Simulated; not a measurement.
**C2H6ClFSi: a spread of methods and bases**

How do the results and run time of C2H6ClFSi respond when the settings are drawn wide?

The runs use an electronic-structure code, Gaussian basis; the settings change from run to run.

### 1 The molecule

An earlier PBE0-D4 in a triple-zeta def2 set relaxation fixed the geometry.

SMILES `FC[SiH2]CCl`, 11 atoms, charge 0, spin multiplicity 1.

Atoms are counted from 1 here; the program's logs count them from 0.

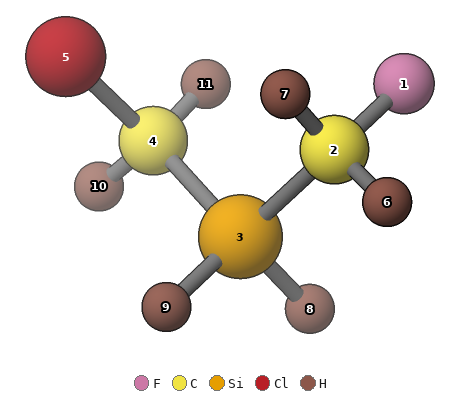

The geometry (fluorine pink, carbon yellow, silicon amber, chlorine red, hydrogen brown); atoms are numbered from 1 in the order of the file.

Coordinates:

```
F    -2.1499    0.4353    0.2155
C    -1.0744    1.0387   -0.4341
Si    0.2779   -0.2485   -0.7314
C     0.8430   -0.9420    0.9240
Cl    1.5468    0.3708    1.9111
H    -1.4387    1.4698   -1.3721
H    -0.7100    1.8558    0.1963
H    -0.2616   -1.3605   -1.5596
H     1.4217    0.3978   -1.4251
H     1.6045   -1.7139    0.8118
H     0.0061   -1.3603    1.4842
```

### 2 r2SCAN50/def2-TZVPP

Set apart from the defaults: charge -1, multiplicity 2, atoms shaken by 0.03 Å, a grid of angular degree 11, high accuracy.

File in.yaml:

```yaml
crystal:
  periodic: [false, false, false]
  atoms:
    - {symbol: F, position_ang: [-2.150023, 0.397860, 0.209435]}
    - {symbol: C, position_ang: [-1.032912, 1.043723, -0.452422]}
    - {symbol: Si, position_ang: [0.233394, -0.238233, -0.751724]}
    - {symbol: C, position_ang: [0.791341, -0.945317, 0.930251]}
    - {symbol: Cl, position_ang: [1.509462, 0.383895, 1.838669]}
    - {symbol: H, position_ang: [-1.429809, 1.480685, -1.338299]}
    - {symbol: H, position_ang: [-0.692830, 1.787189, 0.193191]}
    - {symbol: H, position_ang: [-0.274973, -1.373270, -1.575872]}
    - {symbol: H, position_ang: [1.406854, 0.420818, -1.446154]}
    - {symbol: H, position_ang: [1.627175, -1.701104, 0.811085]}
    - {symbol: H, position_ang: [0.015317, -1.410515, 1.466611]}
basis:
  gaussian: {orbitals: def2-TZVPP, final_grid: {core_spheres: 5, valence_spheres: 4, degree: 11}}
total_charge: -1
magnetization: {spin_polarized: true, initial_magnetization: 1}
hamiltonian: {xc: {name: r2SCAN50}}
accuracy: high
```

On the command line:

```console
$ dft run in.yaml --threads 4 --pin off --events-out ev --progress --plain --max-ram 10444MiB
```

Standard output:

```text
Functional definition: r2SCAN50
  name "r2SCAN50"
  cite "Bursch, Neugebauer, Ehlert & Grimme, J. Chem. Phys. 156, 134105 (2022) doi:10.1063/5.0086040"
  cite "Furness, Kaplan, Ning, Perdew & Sun, J. Phys. Chem. Lett. 11, 8208 (2020) doi:10.1021/acs.jpclett.0c02405"
  cite "Furness, Kaplan, Ning, Perdew & Sun, J. Phys. Chem. Lett. 11, 9248 (2020) doi:10.1021/acs.jpclett.0c03077"
  parent r2scan
  parameter a = 0.5
  parameter k0 = 0.174
  parameter k1 = 0.065
  parameter a1 = 4.9479
  exchange = (1 - a)*r2scan_x(k0 = k0, k1 = k1, a1 = a1) + a*exact_x
  correlation = r2scan_c
4554 factors; integrals over basis functions are off by at most 4.1e-8 eV
mean field evaluation 1: about -25282.1035 eV, gradient 1.8e1 eV
mean field evaluation 2: about -25282.9226 eV, gradient 1.4e1 eV
mean field evaluation 4: about -25283.8511 eV, gradient 9.9e-1 eV
mean field evaluation 8: about -25284.1246 eV, gradient 3.2e-1 eV
mean field evaluation 16: about -25284.1405 eV, gradient 4.8e-2 eV
mean field evaluation 32: about -25284.1408 eV, gradient 3.2e-4 eV
mean field evaluation 64: about -25284.0744 eV, gradient 1.5e0 eV
mean field -25284.14082806 eV, -929.1750372250 hartree, gradient 8.1e-8 eV, S^2 0.754533; 6 other end points of the search recorded, 0 dependent functions left out
reference -25284.14082947 eV, -929.1750372769 hartree; 30, 29 occupied and 231, 232 virtual orbitals, 4554 factors
Total energy: -25284.14082947 eV, -929.1750372769 hartree
```

Wall time 36 s (4 threads of Arm Neoverse V1, shared host); peak memory 2.2 GiB.

⟨S²⟩ 0.755.

### 3 PBEsol/pcseg-2

Options: coordinates scaled by 0.92, D4 dispersion.

File in.yaml:

```yaml
crystal:
  periodic: [false, false, false]
  atoms:
    - {symbol: F, position_ang: [-1.977863, 0.400476, 0.198272]}
    - {symbol: C, position_ang: [-0.988449, 0.955559, -0.399342]}
    - {symbol: Si, position_ang: [0.255677, -0.228621, -0.672894]}
    - {symbol: C, position_ang: [0.775557, -0.866637, 0.850100]}
    - {symbol: Cl, position_ang: [1.423091, 0.341102, 1.758219]}
    - {symbol: H, position_ang: [-1.323589, 1.352230, -1.262366]}
    - {symbol: H, position_ang: [-0.653196, 1.707343, 0.180605]}
    - {symbol: H, position_ang: [-0.240681, -1.251621, -1.434816]}
    - {symbol: H, position_ang: [1.307981, 0.365986, -1.311105]}
    - {symbol: H, position_ang: [1.476162, -1.576754, 0.746818]}
    - {symbol: H, position_ang: [0.005571, -1.251502, 1.365461]}
basis:
  gaussian: {orbitals: pcseg-2}
hamiltonian: {xc: {name: PBEsol}, dispersion: d4}
```

Same command.

Standard output:

```text
Functional definition: PBEsol
  name "PBEsol"
  cite "Perdew et al., Phys. Rev. Lett. 100, 136406 (2008) doi:10.1103/PhysRevLett.100.136406"
  cite "Perdew, Burke & Ernzerhof, Phys. Rev. Lett. 77, 3865 (1996) doi:10.1103/PhysRevLett.77.3865"
  parent pbesol
  exchange = pbesol_x
  correlation = pbesol_c
1315 factors; their error is unknown
mean field evaluation 1: about -25209.7528 eV, gradient 8.1e1 eV
mean field evaluation 2: about -25189.9223 eV, gradient 1.2e2 eV
mean field evaluation 4: about -25223.9731 eV, gradient 6.7e0 eV
mean field evaluation 8: about -25224.0689 eV, gradient 2.0e-1 eV
mean field evaluation 16: about -25224.0098 eV, gradient 2.5e-4 eV
mean field -25224.00977039 eV, -926.9652616139 hartree, gradient 5.5e-5 eV, S^2 0.000000; 0 other end points of the search recorded, 0 dependent functions left out
reference -25224.00981979 eV, -926.9652634294 hartree; 29, 29 occupied and 213, 213 virtual orbitals, 1315 factors
Total energy: -25224.09467714 eV, -926.9683818796 hartree
```

Run time: 2.1 s. Hardware: 4 threads of Arm Neoverse V1, shared host; peak memory 0.31 GiB.

### 4 wB97X/cc-pVTZ

Set apart from the defaults: unrestricted orbitals, atoms shaken by 0.15 Å, a grid of angular degree 23.

File in.yaml:

```yaml
crystal:
  periodic: [false, false, false]
  atoms:
    - {symbol: F, position_ang: [-2.341636, 0.252342, 0.325815]}
    - {symbol: C, position_ang: [-1.007864, 1.279481, -0.546375]}
    - {symbol: Si, position_ang: [0.179436, -0.277207, -0.758758]}
    - {symbol: C, position_ang: [0.641753, -0.767971, 0.893523]}
    - {symbol: Cl, position_ang: [1.754283, 0.454502, 1.924741]}
    - {symbol: H, position_ang: [-1.441069, 1.369967, -1.307321]}
    - {symbol: H, position_ang: [-0.716091, 2.000591, 0.260905]}
    - {symbol: H, position_ang: [-0.170253, -1.405716, -1.650845]}
    - {symbol: H, position_ang: [1.439406, 0.252999, -1.423770]}
    - {symbol: H, position_ang: [1.455755, -1.520955, 0.762195]}
    - {symbol: H, position_ang: [-0.073220, -1.469056, 1.398553]}
basis:
  gaussian: {orbitals: cc-pVTZ, final_grid: {core_spheres: 8, valence_spheres: 7, degree: 23}}
magnetization: {spin_polarized: true, initial_magnetization: 0}
hamiltonian: {xc: {name: wB97X}}
output: {forces: true}
```

Launched as before.

Standard output, cut to the lines that bear on the results:

```text
Functional definition: wB97X
  name "wB97X"
  cite "Chai & Head-Gordon, J. Chem. Phys. 128, 084106 (2008) doi:10.1063/1.2834918"
  cite "Becke, J. Chem. Phys. 107, 8554 (1997) doi:10.1063/1.475007"
[...]
  # The coefficients of nought are those of the uniform gas.
[...]
      + exact_x_lr(omega)
[...]
      + integral(e_c_pw_opposite_spin*poly(b97_u_opposite, 1, cos1, cos2, cos3, cos4))
1403 factors; their error is unknown
322 factors; integrals over basis functions are off by at most 2.9e-5 eV
[...]
mean field -25286.30230823 eV, -929.2544701560 hartree, gradient 7.6e-5 eV, S^2 0.000000; 0 other end points of the search recorded, 0 dependent functions left out
[...]
reference -25286.30227187 eV, -929.2544688200 hartree; 29, 29 occupied and 213, 213 virtual orbitals, 1403 factors
Total energy: -25286.30227187 eV, -929.2544688200 hartree
[...]
Atom 1 at    -1.007864     1.279481    -0.546375 Å, force     5.211605    -5.627911    13.225648 eV/Å
Atom 2 at     0.179436    -0.277207    -0.758758 Å, force     0.211264     2.597309    -1.118279 eV/Å
Atom 3 at     0.641753    -0.767971     0.893523 Å, force     2.754480    -2.422109     2.548977 eV/Å
Atom 4 at     1.754283     0.454502     1.924741 Å, force    -2.134836    -1.230999    -1.101005 eV/Å
Atom 5 at    -1.441069     1.369967    -1.307321 Å, force    -7.025363     2.904407   -11.004019 eV/Å
Atom 6 at    -0.716091     2.000591     0.260905 Å, force    -0.693966    -0.525277    -1.336717 eV/Å
Atom 7 at    -0.170253    -1.405716    -1.650845 Å, force    -0.617424     0.027784     0.282778 eV/Å
Atom 8 at     1.439406     0.252999    -1.423770 Å, force    -0.438076     0.005259     0.191848 eV/Å
Atom 9 at     1.455755    -1.520955     0.762195 Å, force    -0.387557     0.459938    -0.358898 eV/Å
Atom 10 at    -0.073220    -1.469056     1.398553 Å, force     0.211542     1.727523     0.497832 eV/Å
Dipole moment:     0.280079    -0.046068    -0.477325 e Å
```

Run time: 9.5 s. Hardware: 4 threads of Arm Neoverse V1, shared host; peak memory 1 GiB.

Largest force 15.289 eV/Å, dipole 2.67 D, ⟨S²⟩ 0.000.

### 5 revPBE/aug-cc-pVDZ

Options: charge +1, multiplicity 2, the search for lower states set to light.

File in.yaml:

```yaml
crystal:
  periodic: [false, false, false]
  atoms:
    - {symbol: F, position_ang: [-2.149851, 0.435300, 0.215513]}
    - {symbol: C, position_ang: [-1.074401, 1.038651, -0.434067]}
    - {symbol: Si, position_ang: [0.277910, -0.248501, -0.731407]}
    - {symbol: C, position_ang: [0.842997, -0.941997, 0.924022]}
    - {symbol: Cl, position_ang: [1.546838, 0.370763, 1.911108]}
    - {symbol: H, position_ang: [-1.438683, 1.469815, -1.372137]}
    - {symbol: H, position_ang: [-0.709996, 1.855807, 0.196310]}
    - {symbol: H, position_ang: [-0.261609, -1.360458, -1.559582]}
    - {symbol: H, position_ang: [1.421718, 0.397811, -1.425114]}
    - {symbol: H, position_ang: [1.604524, -1.713863, 0.811759]}
    - {symbol: H, position_ang: [0.006055, -1.360329, 1.484197]}
basis:
  gaussian: {orbitals: aug-cc-pVDZ}
total_charge: 1
magnetization: {spin_polarized: true, initial_magnetization: 1}
hamiltonian: {xc: {name: revPBE}}
scf: {lower_state_search: light}
output: {forces: true}
```

Same command.

Standard output, cut to the lines that bear on the results:

```text
Functional definition: revPBE
  name "revPBE"
  cite "Zhang & Yang, Phys. Rev. Lett. 80, 890 (1998) doi:10.1103/PhysRevLett.80.890"
  cite "Perdew, Burke & Ernzerhof, Phys. Rev. Lett. 77, 3865 (1996) doi:10.1103/PhysRevLett.77.3865"
[...]
1696 factors; their error is unknown
[...]
mean field -25274.17377562 eV, -928.8087548038 hartree, gradient 2.1e-5 eV, S^2 0.751215; 6 other end points of the search recorded, 0 dependent functions left out
[...]
reference -25274.17386408 eV, -928.8087580545 hartree; 29, 28 occupied and 148, 149 virtual orbitals, 1696 factors
Total energy: -25274.17386408 eV, -928.8087580545 hartree
Atom 0 at    -2.149851     0.435300     0.215513 Å, force    -0.029999    -0.098009    -0.046631 eV/Å
Atom 1 at    -1.074401     1.038651    -0.434067 Å, force    -1.087123     0.854725     0.971459 eV/Å
Atom 2 at     0.277910    -0.248501    -0.731407 Å, force     0.536617    -0.517704    -2.073766 eV/Å
Atom 3 at     0.842997    -0.941997     0.924022 Å, force     0.013807     0.300500     2.037274 eV/Å
Atom 4 at     1.546838     0.370763     1.911108 Å, force     0.080712    -0.241744    -0.077581 eV/Å
Atom 5 at    -1.438683     1.469815    -1.372137 Å, force    -0.023175    -0.190781    -0.824249 eV/Å
Atom 6 at    -0.709996     1.855807     0.196310 Å, force     0.356775     0.282087     0.484381 eV/Å
Atom 7 at    -0.261609    -1.360458    -1.559582 Å, force    -0.012907    -0.362827     0.026380 eV/Å
Atom 8 at     1.421718     0.397811    -1.425114 Å, force     0.137718     0.331713    -0.119811 eV/Å
Atom 9 at     1.604524    -1.713863     0.811759 Å, force     0.626462    -0.302582    -0.597255 eV/Å
Atom 10 at     0.006055    -1.360329     1.484197 Å, force    -0.598888    -0.055380     0.219799 eV/Å
Dipole moment:     0.234307    -0.106100    -0.235861 e Å
```

Wall time 12 s (4 threads of Arm Neoverse V1, shared host); peak memory 0.42 GiB.

Largest force 2.204 eV/Å, ⟨S²⟩ 0.751.

### 6 wB97X-V/6-31G*

This run has a point charge of 1.00 e beside it, high accuracy, the search for lower states set to light.

Edit in.yaml of step 5 so:

```diff
@@ -15,6 +15,5 @@
 basis:
-  gaussian: {orbitals: aug-cc-pVDZ}
-total_charge: 1
-magnetization: {spin_polarized: true, initial_magnetization: 1}
-hamiltonian: {xc: {name: revPBE}}
+  gaussian: {orbitals: "6-31G*", point_charges: [{charge: 1.00, position_ang: [4.867, 0.752, -0.224]}]}
+hamiltonian: {xc: {name: wB97X-V}}
+accuracy: high
 scf: {lower_state_search: light}
```

Launched as before.

Standard output, cut to the lines that bear on the results:

```text
Functional definition: wB97X-V
  name "wB97X-V"
  cite "Mardirossian & Head-Gordon, Phys. Chem. Chem. Phys. 16, 9904 (2014) doi:10.1039/C3CP54374A"
  cite "Becke, J. Chem. Phys. 107, 8554 (1997) doi:10.1063/1.475007"
  cite "Vydrov & Van Voorhis, J. Chem. Phys. 133, 244103 (2010) doi:10.1063/1.3521275"
[...]
      + integral(e_c_pw_opposite_spin*poly(b97_u_opposite, cos0, cos1)) + vv10(b, c)
2186 factors; integrals over basis functions are off by at most 4.1e-9 eV
405 factors; integrals over basis functions are off by at most 2.3e-9 eV
[...]
mean field -25283.24015441 eV, -929.1419380788 hartree, gradient 4.2e-8 eV, S^2 0.000000; 0 other end points of the search recorded, 0 dependent functions left out
[...]
reference -25283.24015425 eV, -929.1419380729 hartree; 29, 29 occupied and 66, 66 virtual orbitals, 2186 factors
Total energy: -25283.24015425 eV, -929.1419380729 hartree
[...]
Atom 1 at    -1.074401     1.038651    -0.434067 Å, force    -0.063392     0.133333     0.026174 eV/Å
Atom 2 at     0.277910    -0.248501    -0.731407 Å, force    -0.779980    -0.194156    -0.266816 eV/Å
Atom 3 at     0.842997    -0.941997     0.924022 Å, force     0.069597    -0.134494    -0.130118 eV/Å
Atom 4 at     1.546838     0.370763     1.911108 Å, force     0.364260     0.296759     0.166268 eV/Å
Atom 5 at    -1.438683     1.469815    -1.372137 Å, force     0.000560     0.079452    -0.110826 eV/Å
Atom 6 at    -0.709996     1.855807     0.196310 Å, force     0.023800     0.167791     0.056047 eV/Å
Atom 7 at    -0.261609    -1.360458    -1.559582 Å, force     0.141273     0.023023     0.029319 eV/Å
Atom 8 at     1.421718     0.397811    -1.425114 Å, force     0.318928     0.056843    -0.027962 eV/Å
Atom 9 at     1.604524    -1.713863     0.811759 Å, force     0.030884    -0.207206     0.074092 eV/Å
Atom 10 at     0.006055    -1.360329     1.484197 Å, force    -0.090889    -0.049856     0.059486 eV/Å
Dipole moment:    -0.205234    -0.183104    -0.311245 e Å
```

Wall time 29 s (4 threads of Arm Neoverse V1, shared host); peak memory 0.63 GiB.

Largest force 0.847 eV/Å, dipole 2.00 D.

(Part 1 of 2 ends here.)
